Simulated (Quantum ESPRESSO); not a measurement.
# AlN (P6_3mc): modes at Γ and the response to a field, part 3 of 3

Which modes does AlN (P6_3mc) have at the zone centre?

Quantum ESPRESSO 7.5; DFT LDA, scalar-relativistic, plane waves, PseudoDojo norm-conserving pseudopotentials.

So far. Step 6 (Zone-centre response): The acoustic modes at Γ come out as far as 0.8 cm⁻¹ from zero, where they should vanish, a small numerical error; the Born charges miss their sum rule by 0.0027 e, which is good. Step 7 (Zone-centre analysis): The rule moves no optical mode by more than 0.1 cm⁻¹. The relaxed cell has a = 3.080, c = 4.929 Å (conventional setting).

The database entry behind the starting cell differs from later determinations by our own check (inner coordinate u about 0.002 short), so it need not match the best structure at ambient conditions.

## (8) Modes along a direction of q (1 0 0)

A longitudinal polar mode sets up a macroscopic field that stiffens it; the term hangs on the direction from which q goes to zero.

Input file dynmat.in:

```
 &input
    fildyn='g.dyn',
    asr='crystal',
    fileig='dynmat.eig',
    q(1)=1.0,
    q(2)=0.0,
    q(3)=0.0,
 /
```

The run is started by

```console
dynmat.x -in dynmat.in > dynmat.out
```

Output:

```text
[banner, memory and clock lines left out]
Program DYNMAT v.7.5

     Reading Dynamical Matrix from file g.dyn
     ...Force constants read
     ...epsilon and Z* read
     Acoustic Sum Rule: || Z*(ASR) - Z*(orig)|| =    1.323218E-03
     Acoustic Sum Rule: ||dyn(ASR) - dyn(orig)||=    3.433428E-06

     Polarizability (A^3 units)
     multiply by 0.467639 for Clausius-Mossotti correction
        10.774286    0.000000    0.000000
        -0.000000   10.774286    0.000000
         0.000000   -0.000000   11.467809

     IR activities are in (D/A)^2/amu units

# mode   [cm-1]    [THz]      IR
    1     -0.00   -0.0000    0.0000
    2      0.00    0.0000    0.0000
    3      0.00    0.0000    0.0000
    4    241.58    7.2424    0.0000
    5    241.58    7.2424    0.0000
    6    555.72   16.6600    0.0000
    7    626.76   18.7898   35.6659
    8    674.88   20.2324    0.0000
    9    674.88   20.2324    0.0000
   10    685.25   20.5434   31.4780
   11    737.81   22.1190    0.0000
   12    922.64   27.6602   31.4780

[end of the log left out, with the tail of the file of modes that dynmat.x writes under the same name]
```

Wall time 0.47 s (1 thread of Arm Neoverse V2, shared host).

Read from the output:

* highest mode moved by the LO-TO term: 922.6 cm⁻¹

Zone-centre frequencies as printed; negative means imaginary. Modes:

| mode | frequency (cm⁻¹) |
| --- | --- |
| 1 | 0 |
| 2 | 0 |
| 3 | 0 |
| 4 | 241.6 |
| 5 | 241.6 |
| 6 | 555.7 |
| 7 | 626.8 |
| 8 | 674.9 |
| 9 | 674.9 |
| 10 | 685.2 |
| 11 | 737.8 |
| 12 | 922.6 |

The field moves one mode, from 685 to 923 cm⁻¹; the others stay.

## (9) Modes along a direction of q (0 0 1)

Input file dynmat.in:

```
 &input
    fildyn='g.dyn',
    asr='crystal',
    fileig='dynmat.eig',
    q(1)=0.0,
    q(2)=0.0,
    q(3)=1.0,
 /
```

The run is started by

```console
dynmat.x -in dynmat.in > dynmat.out
```

Output:

```text
[banner, memory and clock lines left out]
Program DYNMAT v.7.5

     Reading Dynamical Matrix from file g.dyn
     ...Force constants read
     ...epsilon and Z* read
     Acoustic Sum Rule: || Z*(ASR) - Z*(orig)|| =    1.323218E-03
     Acoustic Sum Rule: ||dyn(ASR) - dyn(orig)||=    3.433428E-06

     Polarizability (A^3 units)
     multiply by 0.467639 for Clausius-Mossotti correction
        10.774286    0.000000    0.000000
        -0.000000   10.774286    0.000000
         0.000000   -0.000000   11.467809

     IR activities are in (D/A)^2/amu units

# mode   [cm-1]    [THz]      IR
    1     -0.00   -0.0000    0.0000
    2     -0.00   -0.0000    0.0000
    3      0.00    0.0000    0.0000
    4    241.58    7.2424    0.0000
    5    241.58    7.2424    0.0000
    6    555.72   16.6600    0.0000
    7    674.88   20.2324    0.0000
    8    674.88   20.2324    0.0000
    9    685.25   20.5434   31.4780
   10    685.25   20.5434   31.4780
   11    737.81   22.1190    0.0000
   12    897.16   26.8962   35.6659

[end of the log left out, with the tail of the file of modes that dynmat.x writes under the same name]
```

It took 0.47 s on 1 thread.

Numbers from this step:

- highest mode moved by the LO-TO term: 897.2 cm⁻¹

Zone-centre frequencies as printed; negative means imaginary. Modes:

| mode | frequency (cm⁻¹) |
| --- | --- |
| 1 | 0 |
| 2 | 0 |
| 3 | 0 |
| 4 | 241.6 |
| 5 | 241.6 |
| 6 | 555.7 |
| 7 | 674.9 |
| 8 | 674.9 |
| 9 | 685.2 |
| 10 | 685.2 |
| 11 | 737.8 |
| 12 | 897.2 |

The field moves one mode, from 627 to 897 cm⁻¹; the others stay.

## (10) The LO-TO splitting (1 1 1)

Input file dynmat.in:

```
 &input
    fildyn='g.dyn',
    asr='crystal',
    fileig='dynmat.eig',
    q(1)=1.0,
    q(2)=1.0,
    q(3)=1.0,
 /
```

The run is started by

```console
dynmat.x -in dynmat.in > dynmat.out
```

Output:

```text
[banners, grids, parts of the stress and lines that vanish by symmetry left out]
[banner, memory and clock lines left out]
Program DYNMAT v.7.5

     Reading Dynamical Matrix from file g.dyn
     ...Force constants read
     ...epsilon and Z* read
     Acoustic Sum Rule: || Z*(ASR) - Z*(orig)|| =    1.323218E-03
     Acoustic Sum Rule: ||dyn(ASR) - dyn(orig)||=    3.433428E-06

     Polarizability (A^3 units)
     multiply by 0.467639 for Clausius-Mossotti correction
        10.774286    0.000000    0.000000
        -0.000000   10.774286    0.000000
         0.000000   -0.000000   11.467809

     IR activities are in (D/A)^2/amu units

# mode   [cm-1]    [THz]      IR
    1     -0.00   -0.0000    0.0000
    2      0.00    0.0000    0.0000
[...]
11    737.81   22.1190    0.0000
   12    915.00   27.4311   32.6482

[end of the log left out, with the tail of the file of modes that dynmat.x writes under the same name]
```

Run time: 0.47 s. Hardware: 1 thread.

Read from the output:

```yaml
highest_mode_moved_by_the_lo_to_term: 915 cm⁻¹
```

Zone-centre frequencies as printed; negative means imaginary. Modes:

| mode | frequency (cm⁻¹) |
| --- | --- |
| 1 | 0 |
| 2 | 0 |
| 3 | 0 |
| 4 | 241.6 |
| 5 | 241.6 |
| 6 | 555.7 |
| 7 | 646 |
| 8 | 674.9 |
| 9 | 674.9 |
| 10 | 685.2 |
| 11 | 737.8 |
| 12 | 915 |

The field moves 2 modes; the highest of them now lies at 915 cm⁻¹, where the highest that moved away lay at 685.

## (11) Summary of results

| Property | Result |
| --- | --- |
| space group after relaxation | P6_3mc |
| volume per atom | 10.1 Å³ |
| gap on the k-mesh | 4.51 eV |
| highest optical zone-centre mode (no LO-TO term) | 737.8 cm⁻¹ |
| lowest optical zone-centre mode | 241.6 cm⁻¹ |
| highest mode moved by the LO-TO term | 922.6 cm⁻¹ |
| mean high-frequency dielectric constant | 4.42 |
| largest Born charge in size (third of the trace) | 2.56 e |
| mean static dielectric constant | 8.36 |
| imaginary optical modes at the zone centre (no q mesh in this session) | none |

In words: At the LDA level the optical modes of AlN (P6_3mc) at the zone centre (no LO-TO term) run from 242 to 738 cm⁻¹. Along the directions run, the highest mode that the macroscopic field moves lies at 923 cm⁻¹. Lattice motion raises the mean dielectric constant from 4.415 to 8.363. The Born charge of N is -2.562 e against a formal charge of -3, somewhat under it. Of the 9 optical modes, 4 are Raman active alone, 2 are silent and 3 are both infrared and Raman active. Left out of this account: PBE with PseudoDojo NC, since it is gradient-corrected and no frozen-mode check or second program bears its response out. What is said of the levels holds for those shown. These are harmonic frequencies at zero temperature: anharmonic shifts and linewidths and thermal expansion are left out. The relaxation ran at 72 Ry, under the 84 Ry recommended for these files; the stress of so short a basis can leave the cell about one per cent too small.

Comparison with the measured values:

| quantity | measured | LDA PseudoDojo norm-conserving, Quantum ESPRESSO |
| --- | --- | --- |
| lattice constant a (Å) | 3.111 | 3.080 (-1.0 %) |
| Raman mode, E2(low), bond-bending E2^1 (cm⁻¹) | 249 | 242 (-3.0 %) |
| Raman mode, A1(TO) (cm⁻¹) | 610 | 627 (+2.8 %) |
| Raman mode, E2(high), E2^2 (cm⁻¹) | 657 | 675 (+2.7 %) |
| Raman mode, E1(TO) (cm⁻¹) | 669 | 685 (+2.4 %) |

Measured values from arxiv:1112.6088 (2011) and arxiv:cond-mat/0301045 (2003).

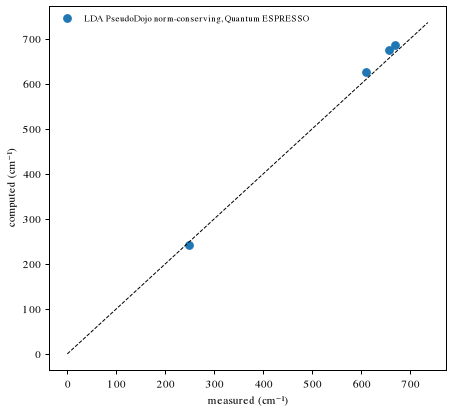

Computed against measured frequencies; the dashed line marks agreement.

**Verdict.** Measured modes were matched to the nearest mode of that symmetry; at LDA PseudoDojo norm-conserving, Quantum ESPRESSO, 4 of them have a partner, and the computed frequencies miss them by 2.7 % on average (mean signed +1.2 %), which is good agreement. The lattice constant a is off by -1.0 %: fair agreement. The grades are ours: good and fair within 0.7 and 1.5 % for the lattice constant a and 3 and 7 % for the Raman mode. Zero-point motion and thermal expansion (measured at up to 300 K) are not in the computed lattice constants and Raman mode.

[Host names and launcher messages were left out of these logs when they were recorded.]

[Logs are printed without paths, hosts, clocks, repeated set-up lines and the standing remarks that a program may print on its own settings, such as how far it seeks lower states.]

[Hosts, paths, dates, database ids (printed as entryN), source tags and the programs' standing remarks are cut or masked in the printed files.]
